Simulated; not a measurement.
# hypothetical Eu2Te3: which magnetic order is lowest

Aim: find out whether hypothetical Eu2Te3 carries moments, and which collinear order costs least.

Program: an electronic-structure code. Level of theory: PBE with U = 6 eV on Eu f; plane-wave spin-polarised DFT, collinear, default PAW files, relaxation of atoms and cell. Results are calculated unless marked as measured.

## Step 1: Starting point

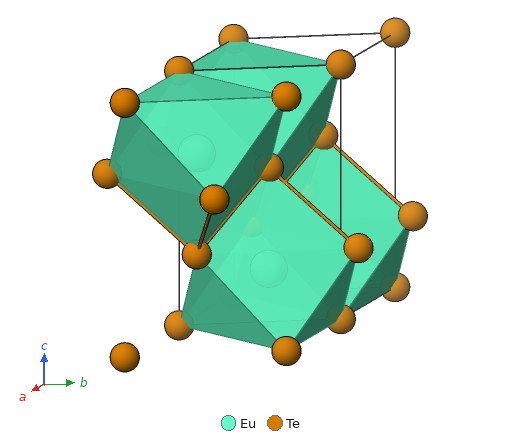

The starting structure, seen slightly off an axis (europium green, tellurium orange). 2×1×1 cells are drawn. Bonds to atoms that aren't drawn are left out. Some periodic images of atoms are drawn too.

## Step 2: A first, coarse relaxation

Lattice and positions are set free, within the symmetry that the program keeps.

The input, input.yaml:

```yaml
crystal:
  lattice:
    - [4.079402, 0.0, 0.0]
    - [-2.039701, 3.532866, 0.0]
    - [0.0, 0.0, 6.448801]
  atoms:
    - { symbol: Eu, position: [0.66666667, 0.33333333, 0.75212325], spin: 7.0 }
    - { symbol: Eu, position: [0.33333333, 0.66666667, 0.24787675], spin: 7.0 }
    - { symbol: Te, position: [0.0, 0.0, 0.0] }
    - { symbol: Te, position: [0.66666667, 0.33333333, 0.35431087] }
    - { symbol: Te, position: [0.33333333, 0.66666667, 0.64568913] }
magnetization:
  spin_polarized: true
kpoints:
  mp_grid: { grid: [6, 6, 4] }
hamiltonian:
  xc: pbe
  hubbard: { sites: [{ species: Eu, l: f, u_eff: 6.0 }] }
scf:
  occupations: { method: fermi_dirac, width: 0.1 }
  lower_state_search: "off"
relax:
  adjacent_minimum: "off"
  f_tol: 0.05
  max_steps: 40
  cell: { stress_tol: 0.5 }
```

Run with:

```console
$ dft run input.yaml --threads 2 --pin off --max-ram 5120MiB --backend cpu --events-out ev --progress --plain --runs-dir out
```

Numbers of over 12 decimals in the logs are rounded to 6 here.

The log of the run:

```text
Eu: projections on atomic orbitals take those of the free atom [Kr 4d10] 4f7 5s2 5p6 5d0 6s2, of charge +0.00 (hamiltonian.pseudopotentials.projection_atoms); the dataset's partial waves leave at most 1.0e-3 of an orbital's norm unspanned inside its sphere
Te: projections on atomic orbitals take those of the free atom [Kr] 4d10 5s2 5p4, of charge +0.00 (hamiltonian.pseudopotentials.projection_atoms); the dataset's partial waves leave at most 7.8e-6 of an orbital's norm unspanned inside its sphere
Engine: dft, aarch64-unknown-linux-gnu
Pseudopotentials: kind: paw
Pseudopotential: Eu, paw, valence charge 17, recommended cutoff 420 eV (normal), Eu.paw
Pseudopotential: Te, paw, valence charge 16, recommended cutoff 420 eV (normal), Te.paw
Functional definition: PBE
  parameter kappa = 0.804
  parameter beta = 0.066725
  exchange = pbe_x(kappa = kappa, mu = beta*pi^2/3)
  correlation = pbe_c(beta = beta)
Crystal: 5 atoms, lattice volume = 92.940 Å³
Basis set: ecut = 420 eV, 1797 PW (Γ), exchange–correlation on 60×60×90 points (8 copies of the dense FFT grid, shifted against one another)
Bands: 58, of which v1, the nominal top of the filled ones, is band 41 counted from 1 (40 counted from 0)
Symmetry: 12 space group operations
Space group: P-3m1 (ITA 164), of the structure as read, at distance tolerance 4.5e-5 Å
Magnetic group: BNS 164.85 (UNI 1315), of the structure as read, at distance tolerance 4.5e-5 Å
k-points: 24 of 144
Non-local potential: Eu, projectors of the file, l = 0: 3, l = 1: 2, l = 2: 2, l = 3: 3
Non-local potential: Te, projectors of the file, l = 0: 2, l = 1: 2, l = 2: 2, l = 3: 2
PAW form: soft (Blöchl's): semilocal exchange-correlation on the pseudo side does not see the compensation charge
PAW one-centre angular grid: Eu, 590 points (default); XC on 64 Gauss nodes
PAW one-centre angular grid: Te, 590 points (default); XC on 64 Gauss nodes
Initial density: superposition of atomic densities (chi_scale 0.1, normalization cell)
Starting moments: Σ|m| = 14 μB on 2 of 5 sites
Initial wavefunctions: pseudopotential atomic-orbital guess
Functional: x = pbe(κ = 0.804, μ = 0.219515), c = pbe(β = 0.066725)
SCF iter   1: F=—  HF=-38457.661297 eV  |F-HF|=—  |Δ(HF+E_count)|=         —  Δρ=2.71e-1 (↑2.71e-1 ↓2.27e-1)  dr2=6.01e0  dr2_m=5.26e1  M=14.628 μB ∫|m|=14.785 μB  β_m=1.00  ethr=3.10e-3  ⟨swp⟩=6.9  Hψ=11151  notcnv=0  defer=6
preconditioner: auto → Kerker (q_TF=auto, 2.672 Å⁻¹)  [metal: Δε(μ)=0.011 eV  Ē_g=13.273 eV  σ=0.100 eV  W_gap=0.03  n_scr=34 (ndim 8)  ℏωp=26.7 eV  f_vac=0.000  D(μ)=3.29/eV (n_scr^D=22)]
spin=Collinear: Kerker preconditioning applied to the charge; magnetization (m = ρ↑ − ρ↓) channel mixes plain (no charge-response kernel on spin).
SCF iter   2: F=—  HF=-38444.462989 eV  |F-HF|=—  |Δ(HF+E_count)|=    1.32e1  Δρ=3.33e-2 (↑3.33e-2 ↓2.77e-2)  dr2=1.94e0  dr2_m=5.55e-1  M=13.930 μB ∫|m|=14.345 μB  β_m=1.00  ethr=3.10e-3  ⟨swp⟩=3.3  Hψ=7064  notcnv=0  defer=173
SCF iter   3: F=—  HF=-38449.666419 eV  |F-HF|=—  |Δ(HF+E_count)|=    5.20e0  Δρ=1.05e-2 (↑1.05e-2 ↓9.38e-3)  dr2=5.86e-1  dr2_m=9.10e-3  M=13.561 μB ∫|m|=14.165 μB  β_m=0.30  ethr=2.36e-3  ⟨swp⟩=3.6  Hψ=4531  notcnv=0  defer=173
SCF iter   4: F=—  HF=-38455.294915 eV  |F-HF|=—  |Δ(HF+E_count)|=    5.63e0  Δρ=9.25e-3 (↑9.25e-3 ↓7.70e-3)  dr2=6.28e-2  dr2_m=5.00e-2  M=13.306 μB ∫|m|=14.046 μB  β_m=0.30  ethr=7.15e-4  ⟨swp⟩=3.9  Hψ=6035  notcnv=0  defer=191
SCF iter   5: F=—  HF=-38458.447505 eV  |F-HF|=—  |Δ(HF+E_count)|=    3.15e0  Δρ=8.77e-3 (↑3.94e-3 ↓8.77e-3)  dr2=8.15e-2  dr2_m=1.65e-2  M=13.356 μB ∫|m|=14.105 μB  β_m=1.00  ethr=7.66e-5  ⟨swp⟩=2.5  Hψ=5770  notcnv=0  defer=195
[...]
relax step  12: F+E_penalty+E_count = -38477.77742505 eV  Δ(F+E_penalty+E_count) = -1.974e-2 eV  max|allowed force component| = 8.362e-2 eV/Å  Δτ_max = 0.0815 Å  P = +0.255 GPa  Ω = 184.367 Å³  energy of the carried Pulay correction = -7.601e-3 eV  (12 SCF iters, accepted)
relax step  14: F+E_penalty+E_count = -38477.88199032 eV  Δ(F+E_penalty+E_count) = -5.982e-2 eV  max|allowed force component| = 9.970e-2 eV/Å  Δτ_max = 0.0725 Å  P = +0.437 GPa  Ω = 180.696 Å³  energy of the carried Pulay correction = -6.578e-3 eV  (10 SCF iters, dr2 threshold 5.00e-7 eV, accepted)
relax step  16: F+E_penalty+E_count = -38477.92191536 eV  Δ(F+E_penalty+E_count) = -6.034e-3 eV  max|allowed force component| = 4.025e-2 eV/Å  Δτ_max = 0.0261 Å  P = -0.009 GPa  Ω = 182.351 Å³  energy of the carried Pulay correction = -7.036e-3 eV  (9 SCF iters, dr2 threshold 5.00e-7 eV, accepted)
relax step  17: F+E_penalty+E_count = -38477.95172791 eV  Δ(F+E_penalty+E_count) = -2.981e-2 eV  max|allowed force component| = 4.052e-2 eV/Å  Δτ_max = 0.0000 Å  P = +0.321 GPa  Ω = 182.351 Å³  stress off target by 4.35e-1 GPa  SCF on the basis re-selected at this cell (its energy is not comparable with the rows above)  (8 SCF iters)
basis re-selected at this cell: Δ(F+E_penalty+E_count) = -2.981e-2 eV, ΔP = +0.329 GPa vs the last step (what re-selecting the basis moved, of the pressure what is left beyond the Pulay correction that the steps carried, after the strain that the cell walked since its last selection, with what the two solves' SCF thresholds leave and, on support functions, any second-order correction that the steps lacked; it is no measure of the basis error at this ecutwfc). The dense FFT grid was sized anew with the basis: this SCF ran on 40×40×45 points, the steps before it on 36×36×54, so part of this shift can come from that change (see relax.cell in the input reference). [rest of the remark cut]
SCF converged after 8 iterations
Magnetization: 13.6351 μB (47.8176 up, 34.1824 down)
Absolute magnetization: 14.4139 μB (∫|ρ↑−ρ↓|, with the PAW one-centre terms)
Spin contamination: 0.4980 ħ² per cell (⟨S²⟩ above its minimum at these occupations)
Per-site moments (μB) at R_I (Å): [(6.900262, 1.352097), (6.900262, 1.352097), (-0.139489, 1.455322), (-0.101788, 1.352097), (-0.101788, 1.352097)]
Free energy (F): -38477.951728 eV
Harris-Foulkes:  -38477.951728 eV  (|F-HF|=8.59e-10)
Internal energy: -38477.769760 eV  (E = F + TS)
E sigma→0 (E₀):  -38477.860744 eV
Entropy (-TS):   -0.181968 eV (-36.394 meV/atom)
Fermi energy:    8.125148 eV
--- Per-component energies (eV) ---
  E_band       = -889.267572
  E_kinetic    = 1241.478253
  E_local      = -8437.769017  (includes V_loc(G=0)·N_el)
  E_nonlocal   = 29.530731
  E_hartree    = 4315.190089
  E_xc         = -725.930351
  E_vxc        = -716.356006  (∫ρ·V_xc dr)
  E_hubbard    = 0.327551  (on-site DFT+U / exact-exchange correction)
  E_vhub       = -41.145351  (the Hubbard potential's part of the band-sum identity)
  E_paw        = -26770.731334  (= ΣΔE_a)
  E_vpaw       = -1595.386162  (= ΣTr[D̂ρ^β])
  E_aug_tail   = -0.000514  (compensation charges beyond the density's cutoff)
  E_ewald      = -8129.865168
  E_smearing   = -0.181968  (= −TS)
  E_closure    = 0.000000  (closes the sum)
  Σ components = -38477.951728   (vs F -38477.951728, Δ=0.00e0)
--- Forces (eV/Å), atoms counted from 1 ---
  atom   1  Eu    -0.00000000     0.00000000     0.02058570
  atom   2  Eu     0.00000000    -0.00000000    -0.02058570
  atom   3  Te    -0.00000000     0.00000000     0.00000000
  atom   4  Te     0.00000000     0.00000000    -0.04052419
  atom   5  Te     0.00000000    -0.00000000     0.04052419
  max |Σ_I F_I| component: 4.63e-18 eV/Å
--- Stress (GPa, compression-positive) ---
        0.435341       0.000000      -0.000000
        0.000000       0.435341       0.000000
        0.000000       0.000000       0.091560
  P = ⅓ Tr σ = 0.3207 GPa (3.207 kbar)
Occupation matrices written to <dir>
--- Relaxed structure (15 steps of the walk, 15 accepted, 2 SCFs on fresh bases) ---
  F+E_penalty+E_count = -38477.95172791 eV   max|allowed force component| = 4.052e-2 eV/Å   (the final SCF, on the basis selected at the relaxed cell)
  cell:  # Å, volume = 182.3514 Å³
    - [5.610998, 0, 0]
    - [-2.805499, 4.859267, 0]
    - [0, 0, 6.688030]
  atoms:
    - { symbol: Eu, position: [0.666667, 0.333333, 0.791060] }
    - { symbol: Eu, position: [0.333333, 0.666667, 0.208940] }
    - { symbol: Te, position: [0, 0, 2.1519950464922806e-19] }
    - { symbol: Te, position: [0.666667, 0.333333, 0.300959] }
    - { symbol: Te, position: [0.333333, 0.666667, 0.699041] }
```

Elapsed: 3.9 min, on 2 threads of Arm Neoverse V2, shared host; peak memory 0.86 GiB; 7.2 min of CPU time.

The steps of the relaxation:

| step | energy less that of the first step (eV) | largest force component (eV/Å) | pressure (GPa) | volume (Å³) |
| --- | --- | --- | --- | --- |
| 1 | 0.0000 | 6.6036 | 97.08 | 92.94 |
| 2 | -7.3840 | 3.8265 | 57.41 | 106.43 |
| 3 | -12.1863 | 1.9788 | 31.39 | 121.88 |
| 4 | -14.6464 | 0.7498 | 15.57 | 137.54 |
| 5 | -15.6407 | 0.1747 | 3.65 | 153.89 |
| 6 | -15.7063 | 0.0445 | -0.20 | 159.53 |
| 7* | -16.2775 | 0.0507 | 6.11 | 159.53 |
| 8 | -16.5539 | 0.0780 | 3.33 | 169.09 |
| 9 | -16.7278 | 0.0598 | -0.34 | 189.46 |
| 10 | -16.7350 | 0.0069 | -0.09 | 187.76 |
| 11 | -16.7400 | 0.0418 | 0.07 | 186.47 |
| 12 | -16.7598 | 0.0836 | 0.25 | 184.37 |
| 13 | -16.8045 | 0.0692 | 0.34 | 182.53 |
| 14 | -16.8643 | 0.0997 | 0.44 | 180.70 |
| 15 | -16.8982 | 0.0596 | 0.46 | 179.79 |
| 16 | -16.9043 | 0.0402 | -0.01 | 182.35 |
| 17* | -16.9341 | 0.0405 | 0.32 | 182.35 |

Relaxation steps marked * repeat the geometry before them on a plane-wave basis chosen anew for their cell, so energy and pressure can jump there.

Forces are held to the 12 operations that the run works with; a distortion that breaks them can't arise in this run.

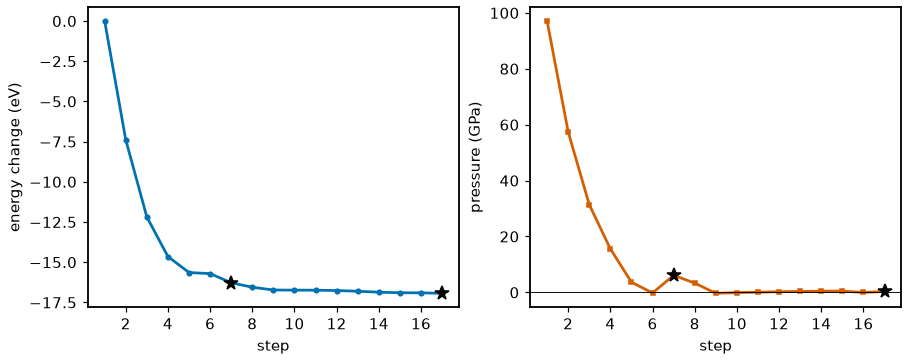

Energy and pressure along the relaxation. Stars mark steps on a basis chosen anew.

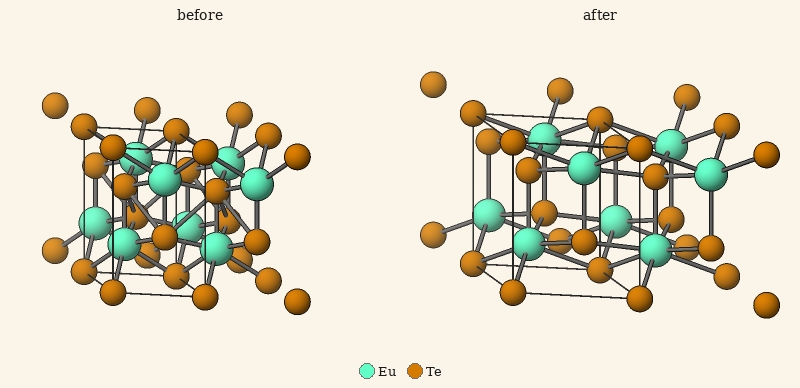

The structure before and after the relaxation, drawn at the same scale. Bonds to atoms that aren't drawn are left out.

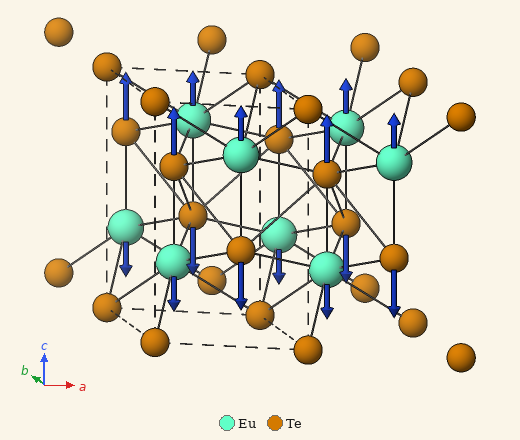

Displacements in the relaxation, exaggerated, measured against the changing cell; the longest in the cell stands for 0.36 Å. Bonds to atoms that aren't drawn are left out. 2×2×1 cells are drawn. Some periodic images of atoms are drawn too.

| cell as run | before | after | change |
| --- | --- | --- | --- |
| a (Å) | 4.079 | 5.611 | +37.5 % |
| b (Å) | 4.079 | 5.611 | +37.5 % |
| c (Å) | 6.449 | 6.688 | +3.7 % |
| volume (Å³/atom) | 18.59 | 36.47 | +96.2 % |

The atoms that moved most (Å, as changes of fractional coordinates times the final cell):

| atom | dx | dy | dz | length |
| --- | --- | --- | --- | --- |
| Te5 | 0.000 | 0.000 | 0.357 | 0.357 |
| Te4 | 0.000 | 0.000 | -0.357 | 0.357 |
| Eu1 | 0.000 | 0.000 | 0.260 | 0.260 |
| Eu2 | 0.000 | 0.000 | -0.260 | 0.260 |

The relaxed structure:

```cif
data_structure
_symmetry_space_group_name_H-M 'P 1'
_symmetry_Int_Tables_number 1
_cell_length_a 5.6110
_cell_length_b 5.6110
_cell_length_c 6.6880
_cell_angle_alpha 90.000
_cell_angle_beta 90.000
_cell_angle_gamma 120.000
_cell_volume 182.35
loop_
_atom_site_label
_atom_site_type_symbol
_atom_site_fract_x
_atom_site_fract_y
_atom_site_fract_z
_atom_site_occupancy
Eu1 Eu 0.66667 0.33333 0.79106 1
Eu2 Eu 0.33333 0.66667 0.20894 1
Te3 Te 0.00000 0.00000 0.00000 1
Te4 Te 0.66667 0.33333 0.30096 1
Te5 Te 0.33333 0.66667 0.69904 1
```

The relaxation ends with a largest force component of 0.041 eV/Å and a pressure of 0.32 GPa.

## Step 3: Relaxing the structure

This relaxation starts from the cell in which the run before ended, with a plane-wave basis chosen for that cell.

input.yaml, the sections that differ from step 2:

```yaml
crystal:
  lattice:
    - [5.61099822, 0.0, 0.0]
    - [-2.80549911, 4.859267, 0.0]
    - [0.0, 0.0, 6.68802981]
  atoms:
    - { symbol: Eu, position: [0.66666667, 0.33333333, 0.79105991], spin: 7.0 }
    - { symbol: Eu, position: [0.33333333, 0.66666667, 0.20894009], spin: 7.0 }
    - { symbol: Te, position: [0.0, 0.0, 0.0] }
    - { symbol: Te, position: [0.66666667, 0.33333333, 0.30095874] }
    - { symbol: Te, position: [0.33333333, 0.66666667, 0.69904126] }
kpoints:
  mp_grid: { grid: [6, 6, 6] }
relax:
  adjacent_minimum: "off"
  f_tol: 0.01
  max_steps: 60
  cell: {}
# magnetization, hamiltonian, scf: as in step 2
```

The log of the run:

```text
[...]
Crystal: 5 atoms, lattice volume = 182.351 Å³
Basis set: ecut = 420 eV, 3623 PW (Γ), exchange–correlation on 80×80×90 points (8 copies of the dense FFT grid, shifted against one another)
Bands: 58, of which v1, the nominal top of the filled ones, is band 41 counted from 1 (40 counted from 0)
Symmetry: 12 space group operations
[...]
k-points: 34 of 216
[...]
Starting moments: Σ|m| = 14 μB on 2 of 5 sites
[...]
SCF iter   1: F=—  HF=-38474.307594 eV  |F-HF|=—  |Δ(HF+E_count)|=         —  Δρ=2.16e-1 (↑2.16e-1 ↓1.62e-1)  dr2=5.99e0  dr2_m=5.95e1  M=14.791 μB ∫|m|=14.877 μB  β_m=1.00  ethr=3.10e-3  ⟨swp⟩=6.4  Hψ=14927  notcnv=0  defer=3
[...]
SCF iter  18: F=-38477.953096 eV  HF=-38477.953096 eV  |F-HF|=9.51e-8  |Δ(HF+E_count)|=   2.65e-6  Δρ=4.11e-6 (↑4.11e-6 ↓4.08e-6)  dr2=9.01e-8  dr2_m=1.97e-8  M=13.674 μB ∫|m|=14.388 μB  ethr=1.22e-10  ⟨swp⟩=3.4  Hψ=16986  notcnv=0
SCF 1 converged in 18 iterations: F = -38477.953096 eV  dr2 = 9.01e-8
[...]
relax step   1: F+E_penalty+E_count = -38477.95309595 eV  Δ(F+E_penalty+E_count) = +0.000e0 eV  max|allowed force component| = 3.999e-2 eV/Å  Δτ_max = 0.0000 Å  P = +0.321 GPa  Ω = 182.351 Å³  (18 SCF iters, dr2 threshold 1.00e-7 eV, accepted)
[...]
relax step   2: F+E_penalty+E_count = -38477.95663176 eV  Δ(F+E_penalty+E_count) = -3.536e-3 eV  max|allowed force component| = 1.408e-2 eV/Å  Δτ_max = 0.0181 Å  P = +0.003 GPa  Ω = 184.417 Å³  energy of the carried Pulay correction = -6.602e-4 eV  (7 SCF iters, dr2 threshold 4.74e-7 eV, accepted)
[...]
relax step   4: F+E_penalty+E_count = -38477.95788016 eV  Δ(F+E_penalty+E_count) = -2.604e-4 eV  max|allowed force component| = 7.961e-3 eV/Å  Δτ_max = 0.0104 Å  P = +0.054 GPa  Ω = 184.410 Å³  energy of the carried Pulay correction = -6.579e-4 eV  (9 SCF iters, dr2 threshold 2.70e-8 eV, accepted)
[...]
relax step   6: F+E_penalty+E_count = -38477.95863098 eV  Δ(F+E_penalty+E_count) = -7.644e-4 eV  max|allowed force component| = 6.234e-4 eV/Å  Δτ_max = 0.0000 Å  P = +0.001 GPa  Ω = 184.693 Å³  stress off target by 2.79e-3 GPa  SCF on the basis re-selected at this cell (its energy is not comparable with the rows above)  (9 SCF iters)
[...]
SCF converged after 9 iterations
Magnetization: 13.6797 μB (47.8399 up, 34.1601 down)
Absolute magnetization: 14.3921 μB (∫|ρ↑−ρ↓|, with the PAW one-centre terms)
[...]
Per-site moments (μB) at R_I (Å): [(6.904287, 1.354822), (6.904287, 1.354822), (-0.127891, 1.468073), (-0.093976, 1.354822), (-0.093976, 1.354822)]
Free energy (F): -38477.958631 eV
[...]
Internal energy: -38477.776723 eV  (E = F + TS)
E sigma→0 (E₀):  -38477.867677 eV
Entropy (-TS):   -0.181908 eV (-36.382 meV/atom)
Fermi energy:    7.970456 eV
[...]
--- Forces (eV/Å), atoms counted from 1 ---
  atom   1  Eu    -0.00000000     0.00000000    -0.00002828
  atom   2  Eu    -0.00000000    -0.00000000     0.00002828
  atom   3  Te     0.00000000     0.00000000     0.00000000
  atom   4  Te    -0.00000000     0.00000000     0.00062344
  atom   5  Te     0.00000000    -0.00000000    -0.00062344
  max |Σ_I F_I| component: 9.25e-18 eV/Å
--- Stress (GPa, compression-positive) ---
        0.000646       0.000000      -0.000000
       -0.000000       0.000646       0.000000
       -0.000000       0.000000       0.002789
  P = ⅓ Tr σ = 0.0014 GPa (0.014 kbar)
Occupation matrices written to <dir>
--- Relaxed structure (5 steps of the walk, 5 accepted, 1 SCFs on fresh bases) ---
[...]
cell:  # Å, volume = 184.6929 Å³
    - [5.661525, 0, 0]
    - [-2.830762, 4.903024, 0]
    - [0, 0, 6.653538]
  atoms:
    - { symbol: Eu, position: [0.666667, 0.333333, 0.788411] }
    - { symbol: Eu, position: [0.333333, 0.666667, 0.211589] }
    - { symbol: Te, position: [0, 0, 0] }
    - { symbol: Te, position: [0.666667, 0.333333, 0.294776] }
    - { symbol: Te, position: [0.333333, 0.666667, 0.705224] }
```

Elapsed: 2.3 min, on 2 threads; peak memory 1 GiB; 4.3 min of CPU time.

Relaxation path:

| step | energy less that of the first step (eV) | largest force component (eV/Å) | pressure (GPa) | volume (Å³) |
| --- | --- | --- | --- | --- |
| 1 | 0.0000 | 0.0400 | 0.32 | 182.35 |
| 2 | -0.0035 | 0.0141 | 0.00 | 184.42 |
| 3 | -0.0045 | 0.0088 | -0.05 | 184.92 |
| 4 | -0.0048 | 0.0080 | 0.05 | 184.41 |
| 5 | -0.0048 | 0.0006 | 0.00 | 184.69 |
| 6* | -0.0055 | 0.0006 | 0.00 | 184.69 |

Relaxation steps marked * repeat the geometry before them on a plane-wave basis chosen anew for their cell, so energy and pressure can jump there.

Forces are held to the 12 operations that the run works with; a distortion that breaks them can't arise in this run.

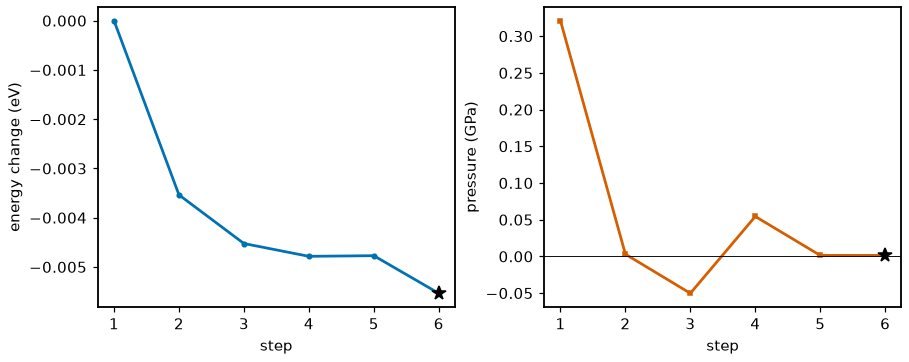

Energy and pressure along the relaxation. Stars mark steps on a basis chosen anew.

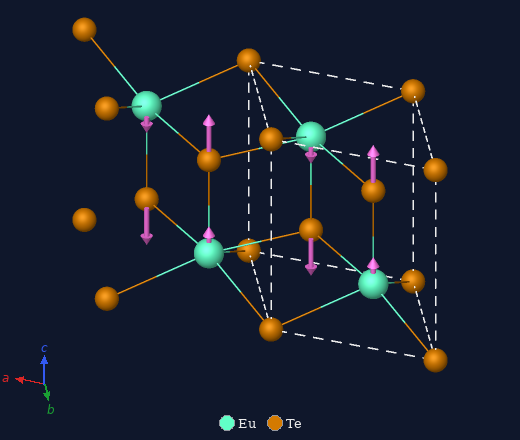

Displacements in the relaxation, exaggerated, measured against the changing cell; the longest in the cell stands for 0.04 Å. Bonds to atoms that aren't drawn are left out. 2×1×1 cells are drawn. Some periodic images of atoms are drawn too.

| conventional cell, symmetrised | before | after | change |
| --- | --- | --- | --- |
| a (Å) | 5.611 | 5.662 | +0.9 % |
| b (Å) | 5.611 | 5.662 | +0.9 % |
| c (Å) | 6.688 | 6.654 | -0.5 % |
| volume (Å³/atom) | 36.47 | 36.94 | +1.3 % |

The atoms that moved most (Å, as changes of fractional coordinates times the final cell):

| atom | dx | dy | dz | length |
| --- | --- | --- | --- | --- |
| Te4 | 0.000 | 0.000 | -0.041 | 0.041 |
| Te5 | 0.000 | 0.000 | 0.041 | 0.041 |
| Eu2 | 0.000 | 0.000 | 0.018 | 0.018 |
| Eu1 | 0.000 | 0.000 | -0.018 | 0.018 |

Final coordinates:

```xyz
5
Lattice="5.6615 0.0000 0.0000 -2.8308 4.9030 0.0000 0.0000 0.0000 6.6535" Properties=species:S:1:pos:R:3 pbc="T T T"
Eu    2.8308    1.6343    5.2457
Eu    0.0000    3.2687    1.4078
Te    0.0000    0.0000    0.0000
Te    2.8308    1.6343    1.9613
Te    0.0000    3.2687    4.6922
```

The relaxation ends with a largest force component of 6.2e-4 eV/Å and a pressure of 0.00 GPa.

[end of part 1 of 2]

[Logs and program files are shortened in this print: banners, set-up blocks, solver, clock and traceback lines can be left out without a mark of their own.]

[Logs are printed without paths, hosts, clocks, repeated set-up lines and the standing remarks that a program may print on its own settings, such as how far it seeks lower states.]

[Hosts, paths, dates, database ids (printed as entryN), source tags and the programs' standing remarks are cut or masked in the printed files.]

[Where a cell is said to come from a database of computed structures, the database is the Materials Project.]
